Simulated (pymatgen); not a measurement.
# CsAgCl₂: X-ray and neutron lines compared

CsAgCl₂, orthorhombic, space group Cmcm (No. 63), a = 4.374 Å, b = 19.199 Å and c = 5.685 Å. Both patterns were computed from this one structure by kinematic theory, for Cu Kα radiation (1.5418 Å) and neutrons of 1.594 Å (nuclear scattering alone). The axis Q = 4π sin θ/λ doesn’t depend on the wavelength, so lines of the same planes stand at the same place.

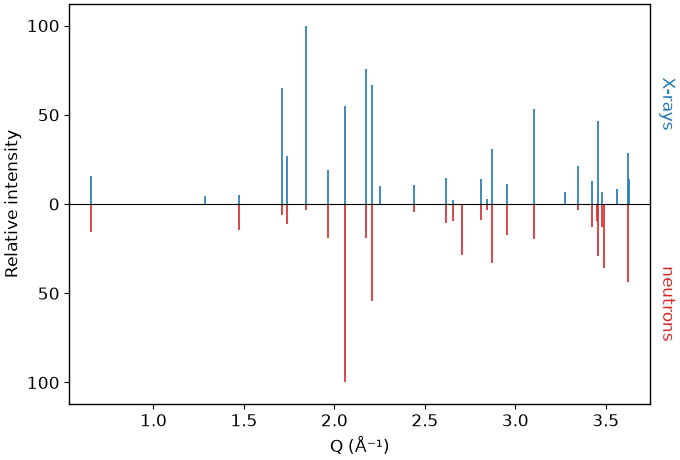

In the range that both cover, (111) (d = 3.411 Å) is the strongest line with X-rays and (131) (d = 3.048 Å) with neutrons. (131) goes from 55 % with X-rays to 100 % with neutrons. (111) goes from 100 % with X-rays to 3 % with neutrons. X-rays scatter from electrons, so Cs with 55 of them outweighs Cl with 17, and the atoms' scattering falls off towards high Q. Neutrons scatter from nuclei, without such a fall-off, and with scattering lengths that have nothing to do with the number of electrons: 5.4 fm for Cs, 5.9 fm for Ag and 9.6 fm for Cl. Both patterns are scaled to their strongest line in the range shown, and some weak lines are left out.

Measured cost of the runs behind these results (pymatgen, CsAgCl2), all on 1 thread of Arm Neoverse V1, shared host:

| run | wall time |
| --- | --- |
| X-ray powder pattern | 1.6 s |
| neutron powder pattern | 1.7 s |
